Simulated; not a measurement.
# Bis(tert-butylamino)silane (BTBAS) (C8H22N2Si): one molecule under many settings

How do the results and run time of bis(tert-butylamino)silane (BTBAS) (C8H22N2Si) respond when the settings are drawn wide?

The runs use an electronic-structure code, Gaussian basis; the settings change from run to run.

## Step 1: The relaxed structure

An earlier PBE0-D4 in a triple-zeta def2 set relaxation fixed the geometry.

33 atoms, charge 0, spin multiplicity 1.

Atoms are counted from 1 here; the program's logs count them from 0.

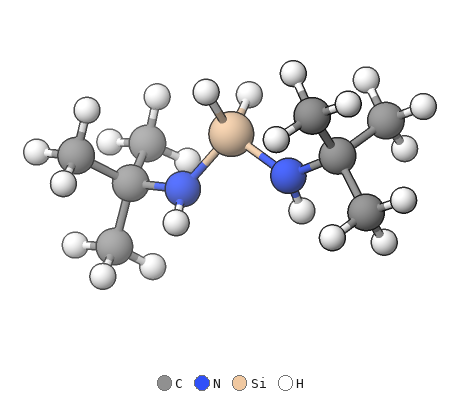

The structure; carbon grey, nitrogen blue, silicon light orange, hydrogen white.

As a file:

```
C    -3.0044   -1.4020   -1.3359
C    -2.6765   -0.0292   -0.7449
C    -3.2966    0.0909    0.6416
C    -3.2499    1.0609   -1.6443
N    -1.2309    0.1767   -0.6647
Si   -0.0823   -0.5218    0.4093
N     1.3279    0.4264    0.1415
C     2.6997    0.2070    0.5971
C     3.1027   -1.2419    0.3549
C     3.6109    1.1217   -0.2150
C     2.8424    0.5364    2.0846
H    -4.0843   -1.5524   -1.4213
H    -2.5671   -1.5054   -2.3326
H    -2.5980   -2.1984   -0.7072
H    -3.0379    1.0493    1.0965
H    -4.3844    0.0206    0.5715
H    -2.9527   -0.7034    1.3071
H    -4.3321    0.9536   -1.7488
H    -3.0347    2.0482   -1.2302
H    -2.8109    1.0068   -2.6455
H    -0.8379    0.3528   -1.5806
H    -0.6602   -0.4787    1.7849
H     0.2740   -1.9497    0.1607
H     1.1169    1.4148    0.0864
H     2.5098   -1.9316    0.9592
H     2.9667   -1.5091   -0.6951
H     4.1530   -1.3859    0.6179
H     3.5311    0.8907   -1.2793
H     4.6537    1.0084    0.0908
H     3.3331    2.1706   -0.0713
H     2.1919   -0.1052    2.6844
H     3.8713    0.3962    2.4277
H     2.5591    1.5749    2.2767
```

## Step 2: wPBEh/def2-mTZVPP

This run has charge -1, multiplicity 2, the search for lower states set to off.

in.yaml

```yaml
crystal:
  periodic: [false, false, false]
  atoms:
    - {symbol: C, position_ang: [-3.004428, -1.402006, -1.335885]}
    - {symbol: C, position_ang: [-2.676505, -0.029231, -0.744870]}
    - {symbol: C, position_ang: [-3.296630, 0.090876, 0.641566]}
    - {symbol: C, position_ang: [-3.249916, 1.060887, -1.644252]}
    - {symbol: N, position_ang: [-1.230891, 0.176684, -0.664697]}
    - {symbol: Si, position_ang: [-0.082336, -0.521840, 0.409309]}
    - {symbol: N, position_ang: [1.327942, 0.426436, 0.141518]}
    - {symbol: C, position_ang: [2.699734, 0.207031, 0.597137]}
    - {symbol: C, position_ang: [3.102750, -1.241914, 0.354923]}
    - {symbol: C, position_ang: [3.610934, 1.121722, -0.214986]}
    - {symbol: C, position_ang: [2.842386, 0.536408, 2.084575]}
    - {symbol: H, position_ang: [-4.084323, -1.552368, -1.421286]}
    - {symbol: H, position_ang: [-2.567074, -1.505362, -2.332644]}
    - {symbol: H, position_ang: [-2.597990, -2.198402, -0.707187]}
    - {symbol: H, position_ang: [-3.037884, 1.049335, 1.096524]}
    - {symbol: H, position_ang: [-4.384411, 0.020555, 0.571458]}
    - {symbol: H, position_ang: [-2.952750, -0.703431, 1.307077]}
    - {symbol: H, position_ang: [-4.332122, 0.953601, -1.748845]}
    - {symbol: H, position_ang: [-3.034654, 2.048210, -1.230192]}
    - {symbol: H, position_ang: [-2.810911, 1.006775, -2.645459]}
    - {symbol: H, position_ang: [-0.837856, 0.352821, -1.580564]}
    - {symbol: H, position_ang: [-0.660227, -0.478734, 1.784876]}
    - {symbol: H, position_ang: [0.274047, -1.949672, 0.160744]}
    - {symbol: H, position_ang: [1.116948, 1.414782, 0.086396]}
    - {symbol: H, position_ang: [2.509753, -1.931627, 0.959210]}
    - {symbol: H, position_ang: [2.966657, -1.509110, -0.695133]}
    - {symbol: H, position_ang: [4.153049, -1.385933, 0.617928]}
    - {symbol: H, position_ang: [3.531118, 0.890742, -1.279313]}
    - {symbol: H, position_ang: [4.653747, 1.008427, 0.090765]}
    - {symbol: H, position_ang: [3.333142, 2.170606, -0.071301]}
    - {symbol: H, position_ang: [2.191935, -0.105189, 2.684414]}
    - {symbol: H, position_ang: [3.871314, 0.396221, 2.427661]}
    - {symbol: H, position_ang: [2.559148, 1.574898, 2.276735]}
basis:
  gaussian: {orbitals: def2-mTZVPP}
total_charge: -1
magnetization: {spin_polarized: true, initial_magnetization: 1}
hamiltonian: {xc: {name: wPBEh}}
scf: {lower_state_search: off}
output: {forces: true}
```

Launch:

```bash
$ dft run in.yaml --threads 11 --pin off --events-out ev --progress --plain --max-ram 110592MiB --backend cuda --devices 0, --max-vram 75GiB
```

Standard output:

```text
Functional definition: wPBEh
  name "wPBEh"
  cite "Heyd, Scuseria & Ernzerhof, J. Chem. Phys. 118, 8207 (2003) doi:10.1063/1.1564060"
  cite "Krukau, Vydrov, Izmaylov & Scuseria, J. Chem. Phys. 125, 224106 (2006) doi:10.1063/1.2404663"
  cite "Heyd & Scuseria, J. Chem. Phys. 120, 7274 (2004) doi:10.1063/1.1668634"
  cite "Ernzerhof & Perdew, J. Chem. Phys. 109, 3313 (1998) doi:10.1063/1.476928"
  cite "Perdew, Burke & Ernzerhof, Phys. Rev. Lett. 77, 3865 (1996) doi:10.1103/PhysRevLett.77.3865"
  parent pbe
  parameter a = 0.25
  parameter omega = 0.11/bohr
  exchange = wpbe_x - a*pbe_x_sr(omega) + a*exact_x_sr(omega)
  correlation = pbe_c
these checks for a lower state are left out or cut short: stability, starts, cluster_reference, orbital_swaps, neighbouring_geometries, increment
3144 factors; integrals over basis functions are off by at most 1.4e-3 eV
221 factors; integrals over basis functions are off by at most 2.1e-7 eV
mean field evaluation 1: about -19478.9778 eV, gradient 6.8e1 eV
mean field evaluation 2: about -19456.7486 eV, gradient 9.4e1 eV
mean field evaluation 4: about -19499.7696 eV, gradient 4.9e0 eV
mean field evaluation 8: about -19499.8836 eV, gradient 5.4e-2 eV
mean field evaluation 16: about -19499.8836 eV, gradient 1.9e-4 eV
mean field -19499.88358319 eV, -716.6075041864 hartree, gradient 8.3e-6 eV, S^2 0.751841; 0 other end points of the search recorded, 0 dependent functions left out
the calculation of the forces begins
reference -19499.88364607 eV, -716.6075064970 hartree; 50, 49 occupied and 287, 288 virtual orbitals, 3144 factors
Total energy: -19499.88364607 eV, -716.6075064970 hartree
Atom 0 at    -3.004428    -1.402006    -1.335885 Å, force    -0.250297    -0.113840    -0.162410 eV/Å
Atom 1 at    -2.676505    -0.029231    -0.744870 Å, force     0.512791    -0.115276     0.102978 eV/Å
Atom 2 at    -3.296630     0.090876     0.641566 Å, force    -0.212369     0.058862     0.072455 eV/Å
Atom 3 at    -3.249916     1.060887    -1.644252 Å, force    -0.049605     0.051544    -0.054080 eV/Å
Atom 4 at    -1.230891     0.176684    -0.664697 Å, force    -0.205575     0.912124    -0.558223 eV/Å
Atom 5 at    -0.082336    -0.521840     0.409309 Å, force    -0.351172    -2.182934     1.817092 eV/Å
Atom 6 at     1.327942     0.426436     0.141518 Å, force     0.457835     0.661965    -0.731944 eV/Å
Atom 7 at     2.699734     0.207031     0.597137 Å, force    -0.533794    -0.026589     0.002641 eV/Å
Atom 8 at     3.102750    -1.241914     0.354923 Å, force     0.211840    -0.107405    -0.033616 eV/Å
Atom 9 at     3.610934     1.121722    -0.214986 Å, force     0.067144     0.050511    -0.031442 eV/Å
Atom 10 at     2.842386     0.536408     2.084575 Å, force     0.235973     0.096584     0.178830 eV/Å
Atom 11 at    -4.084323    -1.552368    -1.421286 Å, force    -0.231019     0.046283    -0.040814 eV/Å
Atom 12 at    -2.567074    -1.505362    -2.332644 Å, force     0.072801     0.036753    -0.080363 eV/Å
Atom 13 at    -2.597990    -2.198402    -0.707187 Å, force     0.223919     0.032282     0.170777 eV/Å
Atom 14 at    -3.037884     1.049335     1.096524 Å, force     0.052973     0.065516     0.009051 eV/Å
Atom 15 at    -4.384411     0.020555     0.571458 Å, force    -0.243078     0.035081    -0.104832 eV/Å
Atom 16 at    -2.952750    -0.703431     1.307077 Å, force     0.209087    -0.059331    -0.059339 eV/Å
Atom 17 at    -4.332122     0.953601    -1.748845 Å, force    -0.167361    -0.043782     0.006202 eV/Å
Atom 18 at    -3.034654     2.048210    -1.230192 Å, force     0.045474     0.052643     0.042130 eV/Å
Atom 19 at    -2.810911     1.006775    -2.645459 Å, force     0.062086    -0.014106    -0.033376 eV/Å
Atom 20 at    -0.837856     0.352821    -1.580564 Å, force    -0.093330     0.102678    -0.373252 eV/Å
Atom 21 at    -0.660227    -0.478734     1.784876 Å, force     0.000128     0.044107     0.073794 eV/Å
Atom 22 at     0.274047    -1.949672     0.160744 Å, force    -0.010032    -0.065212    -0.065483 eV/Å
Atom 23 at     1.116948     1.414782     0.086396 Å, force     0.171932     0.367429    -0.010799 eV/Å
Atom 24 at     2.509753    -1.931627     0.959210 Å, force    -0.207499     0.089608     0.025439 eV/Å
Atom 25 at     2.966657    -1.509110    -0.695133 Å, force    -0.042623     0.008128    -0.069899 eV/Å
Atom 26 at     4.153049    -1.385933     0.617928 Å, force     0.269285     0.067170     0.025072 eV/Å
Atom 27 at     3.531118     0.890742    -1.279313 Å, force    -0.039572    -0.026619    -0.064878 eV/Å
Atom 28 at     4.653747     1.008427     0.090765 Å, force     0.152214    -0.043912     0.068011 eV/Å
Atom 29 at     3.333142     2.170606    -0.071301 Å, force    -0.059619     0.045374     0.009486 eV/Å
Atom 30 at     2.191935    -0.105189     2.684414 Å, force    -0.232010    -0.125964    -0.096399 eV/Å
Atom 31 at     3.871314     0.396221     2.427661 Å, force     0.232092     0.000525     0.003500 eV/Å
Atom 32 at     2.559148     1.574898     2.276735 Å, force    -0.048617     0.099803    -0.036306 eV/Å
Dipole moment:     0.079586     0.523326    -0.423899 e Å
Checks for a lower state left out: stability, starts, cluster_reference, orbital_swaps, neighbouring_geometries, increment
```

Wall time 2.9 s (1 × H100 with 11 threads of AMD EPYC 7R13, shared host); peak host memory 1.2 GiB.

Largest force 2.862 eV/Å, ⟨S²⟩ 0.752.

## Step 3: r2SCAN0/x2c-TZVPPall

This run has charge +1, multiplicity 2, atoms shaken by 0.15 Å, a grid of angular degree 23.

in.yaml

```yaml
crystal:
  periodic: [false, false, false]
  atoms:
    - {symbol: C, position_ang: [-3.016732, -1.273639, -0.987482]}
    - {symbol: C, position_ang: [-2.612785, -0.085117, -0.603347]}
    - {symbol: C, position_ang: [-3.095183, 0.080852, 0.663491]}
    - {symbol: C, position_ang: [-3.378722, 0.891738, -1.583639]}
    - {symbol: N, position_ang: [-1.312302, -0.032376, -0.775923]}
    - {symbol: Si, position_ang: [-0.200700, -0.535659, 0.572097]}
    - {symbol: N, position_ang: [1.378260, 0.630903, 0.079513]}
    - {symbol: C, position_ang: [2.658080, 0.442106, 0.420953]}
    - {symbol: C, position_ang: [3.251024, -1.438362, 0.383450]}
    - {symbol: C, position_ang: [3.862229, 1.258958, -0.541798]}
    - {symbol: C, position_ang: [2.737814, 0.454744, 2.109324]}
    - {symbol: H, position_ang: [-4.211456, -1.663619, -1.285163]}
    - {symbol: H, position_ang: [-2.570660, -1.311579, -2.283392]}
    - {symbol: H, position_ang: [-2.528649, -2.349817, -0.581983]}
    - {symbol: H, position_ang: [-3.056407, 1.148461, 1.348523]}
    - {symbol: H, position_ang: [-4.454919, -0.293984, 0.565224]}
    - {symbol: H, position_ang: [-2.900702, -0.511710, 1.218837]}
    - {symbol: H, position_ang: [-4.365661, 1.090101, -1.833601]}
    - {symbol: H, position_ang: [-3.065016, 2.188983, -1.225824]}
    - {symbol: H, position_ang: [-2.450545, 0.827724, -2.755123]}
    - {symbol: H, position_ang: [-0.943440, 0.385783, -1.536492]}
    - {symbol: H, position_ang: [-0.503470, -0.514234, 1.793176]}
    - {symbol: H, position_ang: [0.289853, -2.054211, 0.191000]}
    - {symbol: H, position_ang: [1.079186, 1.529711, 0.247427]}
    - {symbol: H, position_ang: [2.296189, -1.909423, 0.812297]}
    - {symbol: H, position_ang: [3.018039, -1.405252, -0.600459]}
    - {symbol: H, position_ang: [4.232260, -1.322533, 0.606132]}
    - {symbol: H, position_ang: [3.423269, 0.971563, -1.251845]}
    - {symbol: H, position_ang: [4.701548, 0.933525, 0.271464]}
    - {symbol: H, position_ang: [3.557481, 2.445683, 0.094586]}
    - {symbol: H, position_ang: [2.032021, 0.038253, 2.656946]}
    - {symbol: H, position_ang: [3.701923, 0.428270, 2.167406]}
    - {symbol: H, position_ang: [2.336234, 1.418293, 2.314751]}
basis:
  gaussian: {orbitals: x2c-TZVPPall, final_grid: {core_spheres: 8, valence_spheres: 7, degree: 23}}
total_charge: 1
magnetization: {spin_polarized: true, initial_magnetization: 1}
hamiltonian: {xc: {name: r2SCAN0}}
output: {forces: true}
```

The command is unchanged.

Standard output:

```text
Functional definition: r2SCAN0
  name "r2SCAN0"
  cite "Bursch, Neugebauer, Ehlert & Grimme, J. Chem. Phys. 156, 134105 (2022) doi:10.1063/5.0086040"
  cite "Furness, Kaplan, Ning, Perdew & Sun, J. Phys. Chem. Lett. 11, 8208 (2020) doi:10.1021/acs.jpclett.0c02405"
  cite "Furness, Kaplan, Ning, Perdew & Sun, J. Phys. Chem. Lett. 11, 9248 (2020) doi:10.1021/acs.jpclett.0c03077"
  parent r2scan
  parameter a = 0.25
  parameter k0 = 0.174
  parameter k1 = 0.065
  parameter a1 = 4.9479
  exchange = (1 - a)*r2scan_x(k0 = k0, k1 = k1, a1 = a1) + a*exact_x
  correlation = r2scan_c
3350 factors; their error is unknown
mean field evaluation 1: about -19462.7172 eV, gradient 9.4e1 eV
mean field evaluation 2: about -19363.4195 eV, gradient 1.6e2 eV
mean field evaluation 4: about -19497.6124 eV, gradient 3.2e1 eV
mean field evaluation 8: about -19503.7759 eV, gradient 2.1e0 eV
mean field evaluation 16: about -19503.8040 eV, gradient 6.5e-1 eV
mean field evaluation 32: about -19503.8053 eV, gradient 7.8e-5 eV
mean field -19503.80534830 eV, -716.7516263961 hartree, gradient 2.8e-5 eV, S^2 0.768873; 3 other end points of the search recorded, 0 dependent functions left out
the calculation of the forces begins
reference -19503.80536491 eV, -716.7516270064 hartree; 49, 48 occupied and 611, 612 virtual orbitals, 3350 factors
Total energy: -19503.80536491 eV, -716.7516270064 hartree
Relativity: scalar
Atom 0 at    -3.016732    -1.273639    -0.987482 Å, force    -3.905578   -14.685037    -9.458070 eV/Å
Atom 1 at    -2.612785    -0.085117    -0.603347 Å, force    -4.134418     6.815085    -2.606588 eV/Å
Atom 2 at    -3.095183     0.080852     0.663491 Å, force   -11.281227    15.392599    -3.731517 eV/Å
Atom 3 at    -3.378722     0.891738    -1.583639 Å, force     7.977352     5.457850    -1.657392 eV/Å
Atom 4 at    -1.312302    -0.032376    -0.775923 Å, force     7.233825    -0.228228     5.813797 eV/Å
Atom 5 at    -0.200700    -0.535659     0.572097 Å, force     2.504586    -1.118029   -10.549686 eV/Å
Atom 6 at     1.378260     0.630903     0.079513 Å, force    -1.857519    -3.833728     1.016667 eV/Å
Atom 7 at     2.658080     0.442106     0.420953 Å, force     2.004219    -2.095583     1.008230 eV/Å
Atom 8 at     3.251024    -1.438362     0.383450 Å, force    -6.177569     2.426737     0.894743 eV/Å
Atom 9 at     3.862229     1.258958    -0.541798 Å, force     3.157515     5.764553    20.263235 eV/Å
Atom 10 at     2.737814     0.454744     2.109324 Å, force    -2.323463     3.755114    -4.856652 eV/Å
Atom 11 at    -4.211456    -1.663619    -1.285163 Å, force     3.349501     1.857115     1.540094 eV/Å
Atom 12 at    -2.570660    -1.311579    -2.283392 Å, force    -1.270957    -0.478798     3.773247 eV/Å
Atom 13 at    -2.528649    -2.349817    -0.581983 Å, force    -1.023083     3.326440    -0.502847 eV/Å
Atom 14 at    -3.056407     1.148461     1.348523 Å, force    -0.009985    -2.681767    -2.567399 eV/Å
Atom 15 at    -4.454919    -0.293984     0.565224 Å, force     4.155586     1.769197     0.555128 eV/Å
Atom 16 at    -2.900702    -0.511710     1.218837 Å, force     4.945683   -13.425636    12.397255 eV/Å
Atom 17 at    -4.365661     1.090101    -1.833601 Å, force    -1.882047    -1.124442    -0.301589 eV/Å
Atom 18 at    -3.065016     2.188983    -1.225824 Å, force    -0.700104    -4.000827    -0.848838 eV/Å
Atom 19 at    -2.450545     0.827724    -2.755123 Å, force    -3.509482     0.198003     3.160797 eV/Å
Atom 20 at    -0.943440     0.385783    -1.536492 Å, force     1.228257     1.348769    -2.823105 eV/Å
Atom 21 at    -0.503470    -0.514234     1.793176 Å, force    -1.694967     0.678309     6.223087 eV/Å
Atom 22 at     0.289853    -2.054211     0.191000 Å, force    -0.331204     2.078636     0.728933 eV/Å
Atom 23 at     1.079186     1.529711     0.247427 Å, force    -0.683698     2.880139    -0.806699 eV/Å
Atom 24 at     2.296189    -1.909423     0.812297 Å, force     2.645752     0.228485     0.384522 eV/Å
Atom 25 at     3.018039    -1.405252    -0.600459 Å, force     0.138934    -0.529531    -3.389042 eV/Å
Atom 26 at     4.232260    -1.322533     0.606132 Å, force     2.458821    -0.463865     1.377434 eV/Å
Atom 27 at     3.423269     0.971563    -1.251845 Å, force    -4.534441    -3.524320   -11.641922 eV/Å
Atom 28 at     4.701548     0.933525     0.271464 Å, force    -1.151794     0.532873    -3.848233 eV/Å
Atom 29 at     3.557481     2.445683     0.094586 Å, force     1.050037    -3.265164    -3.218941 eV/Å
Atom 30 at     2.032021     0.038253     2.656946 Å, force    -2.367684    -4.007737     2.102463 eV/Å
Atom 31 at     3.701923     0.428270     2.167406 Å, force     5.384539    -0.781910     1.786673 eV/Å
Atom 32 at     2.336234     1.418293     2.314751 Å, force     0.604616     1.734696    -0.217785 eV/Å
Dipole moment:     1.364715     0.246177     0.695991 e Å
```

It took 7.5 s on 1 × H100 with 11 threads of AMD EPYC 7R13, shared host; peak host memory 1.5 GiB.

Largest force 21.303 eV/Å, ⟨S²⟩ 0.769.

## Step 4: PBEsol/def2-mTZVP

Options: D3(BJ) with three-body dispersion.

in.yaml

```yaml
crystal:
  periodic: [false, false, false]
  atoms:
    - {symbol: C, position_ang: [-3.004428, -1.402006, -1.335885]}
    - {symbol: C, position_ang: [-2.676505, -0.029231, -0.744870]}
    - {symbol: C, position_ang: [-3.296630, 0.090876, 0.641566]}
    - {symbol: C, position_ang: [-3.249916, 1.060887, -1.644252]}
    - {symbol: N, position_ang: [-1.230891, 0.176684, -0.664697]}
    - {symbol: Si, position_ang: [-0.082336, -0.521840, 0.409309]}
    - {symbol: N, position_ang: [1.327942, 0.426436, 0.141518]}
    - {symbol: C, position_ang: [2.699734, 0.207031, 0.597137]}
    - {symbol: C, position_ang: [3.102750, -1.241914, 0.354923]}
    - {symbol: C, position_ang: [3.610934, 1.121722, -0.214986]}
    - {symbol: C, position_ang: [2.842386, 0.536408, 2.084575]}
    - {symbol: H, position_ang: [-4.084323, -1.552368, -1.421286]}
    - {symbol: H, position_ang: [-2.567074, -1.505362, -2.332644]}
    - {symbol: H, position_ang: [-2.597990, -2.198402, -0.707187]}
    - {symbol: H, position_ang: [-3.037884, 1.049335, 1.096524]}
    - {symbol: H, position_ang: [-4.384411, 0.020555, 0.571458]}
    - {symbol: H, position_ang: [-2.952750, -0.703431, 1.307077]}
    - {symbol: H, position_ang: [-4.332122, 0.953601, -1.748845]}
    - {symbol: H, position_ang: [-3.034654, 2.048210, -1.230192]}
    - {symbol: H, position_ang: [-2.810911, 1.006775, -2.645459]}
    - {symbol: H, position_ang: [-0.837856, 0.352821, -1.580564]}
    - {symbol: H, position_ang: [-0.660227, -0.478734, 1.784876]}
    - {symbol: H, position_ang: [0.274047, -1.949672, 0.160744]}
    - {symbol: H, position_ang: [1.116948, 1.414782, 0.086396]}
    - {symbol: H, position_ang: [2.509753, -1.931627, 0.959210]}
    - {symbol: H, position_ang: [2.966657, -1.509110, -0.695133]}
    - {symbol: H, position_ang: [4.153049, -1.385933, 0.617928]}
    - {symbol: H, position_ang: [3.531118, 0.890742, -1.279313]}
    - {symbol: H, position_ang: [4.653747, 1.008427, 0.090765]}
    - {symbol: H, position_ang: [3.333142, 2.170606, -0.071301]}
    - {symbol: H, position_ang: [2.191935, -0.105189, 2.684414]}
    - {symbol: H, position_ang: [3.871314, 0.396221, 2.427661]}
    - {symbol: H, position_ang: [2.559148, 1.574898, 2.276735]}
basis:
  gaussian: {orbitals: def2-mTZVP}
hamiltonian: {xc: {name: PBEsol}, dispersion: d3bjatm}
output: {forces: true}
```

The command is unchanged.

Standard output, shortened:

```text
Functional definition: PBEsol
  name "PBEsol"
  cite "Perdew et al., Phys. Rev. Lett. 100, 136406 (2008) doi:10.1103/PhysRevLett.100.136406"
  cite "Perdew, Burke & Ernzerhof, Phys. Rev. Lett. 77, 3865 (1996) doi:10.1103/PhysRevLett.77.3865"
  parent pbesol
[...]
2930 factors; their error is unknown
[...]
Atom 29 at     3.333142     2.170606    -0.071301 Å, force    -0.081228     0.336145     0.048722 eV/Å
Atom 30 at     2.191935    -0.105189     2.684414 Å, force    -0.208885    -0.202201     0.183097 eV/Å
Atom 31 at     3.871314     0.396221     2.427661 Å, force     0.328177    -0.042282     0.119987 eV/Å
Atom 32 at     2.559148     1.574898     2.276735 Å, force    -0.089976     0.326905     0.057854 eV/Å
Dipole moment:     0.021649     0.142581    -0.117295 e Å
```

Run time: 1.9 s. Hardware: 1 × H100 with 11 threads of AMD EPYC 7R13, shared host; peak host memory 0.91 GiB.

Largest force 0.624 eV/Å, dipole 0.89 D.

## Step 5: wB97X/def2-SVP

This run has finite nuclei, relativity set to none, the search for lower states set to light.

in.yaml: that of step 4 with these lines changed.

```diff
@@ -37,4 +37,5 @@
 basis:
-  gaussian: {orbitals: def2-mTZVP}
-hamiltonian: {xc: {name: PBEsol}, dispersion: d3bjatm}
+  gaussian: {orbitals: def2-SVP, nuclear_model: gaussian}
+hamiltonian: {xc: {name: wB97X}, pseudopotentials: {relativity: none}}
+scf: {lower_state_search: light}
 output: {forces: true}
```

Launch:

```bash
$ dft run in.yaml --threads 11 --pin off --events-out ev --progress --plain --max-ram 110592MiB --backend cpu
```

Standard output, shortened:

```text
Functional definition: wB97X
  name "wB97X"
  cite "Chai & Head-Gordon, J. Chem. Phys. 128, 084106 (2008) doi:10.1063/1.2834918"
  cite "Becke, J. Chem. Phys. 107, 8554 (1997) doi:10.1063/1.475007"
[...]
  # The coefficients of nought are those of the uniform gas.
[...]
      + exact_x_lr(omega)
[...]
      + integral(e_c_pw_opposite_spin*poly(b97_u_opposite, 1, cos1, cos2, cos3, cos4))
[...]
Atom 29 at     3.333142     2.170606    -0.071301 Å, force    -0.068005     0.283578     0.030643 eV/Å
Atom 30 at     2.191935    -0.105189     2.684414 Å, force    -0.182818    -0.178737     0.188891 eV/Å
Atom 31 at     3.871314     0.396221     2.427661 Å, force     0.273327    -0.033279     0.112215 eV/Å
Atom 32 at     2.559148     1.574898     2.276735 Å, force    -0.079986     0.285991     0.063107 eV/Å
Dipole moment:     0.022779     0.149431    -0.123214 e Å
```

It took 7.5 s on 11 threads of AMD EPYC 7R13, shared host; peak memory 1.6 GiB.

Largest force 0.363 eV/Å, dipole 0.94 D.

(Part 1 of 2 ends here.)
